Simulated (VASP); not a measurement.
# Electron bands of LaRu₂Si₂

LaRu₂Si₂, tetragonal, space group I4/mmm (No. 139), with a = 4.163 Å and c = 9.816 Å. The plot shows bands taken from a PBEsol calculation by VASP (8 × 8 × 8 k-points). Zero is the Fermi level.

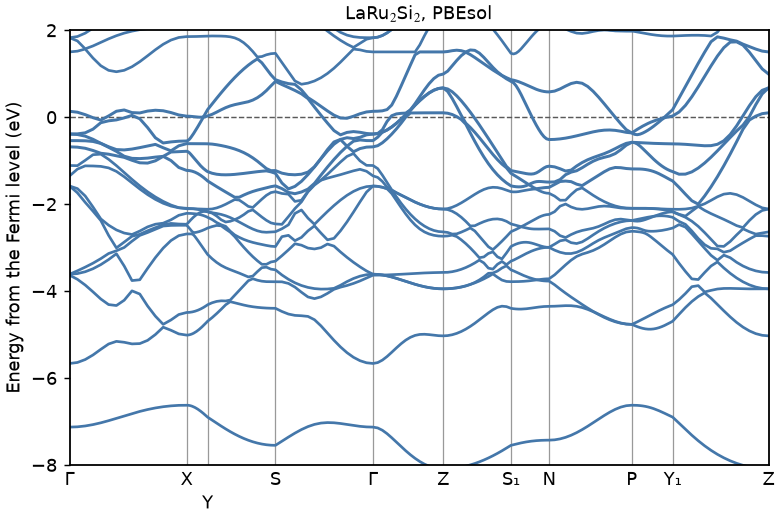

There is no gap: five bands pass through the Fermi level on the path. The lowest of them runs from −2.00 eV between Y₁ and Z (about 27 % of the way from Y₁) to 0.10 eV at Z. Another, higher up, runs from −1.65 eV between S and Γ (about 13 % of the way from S) to 0.67 eV at Z. The run leaves out spin–orbit coupling, which splits some of these bands by up to a few tenths of an eV.

Measured cost: 2.1 min on 4 MPI ranks of Intel Xeon Platinum 8488C (Sapphire Rapids), shared host (VASP, SCF and bands, PBEsol, LaSi2Ru2, 5 atoms, k-mesh 8×8×8, cutoff 400 eV).
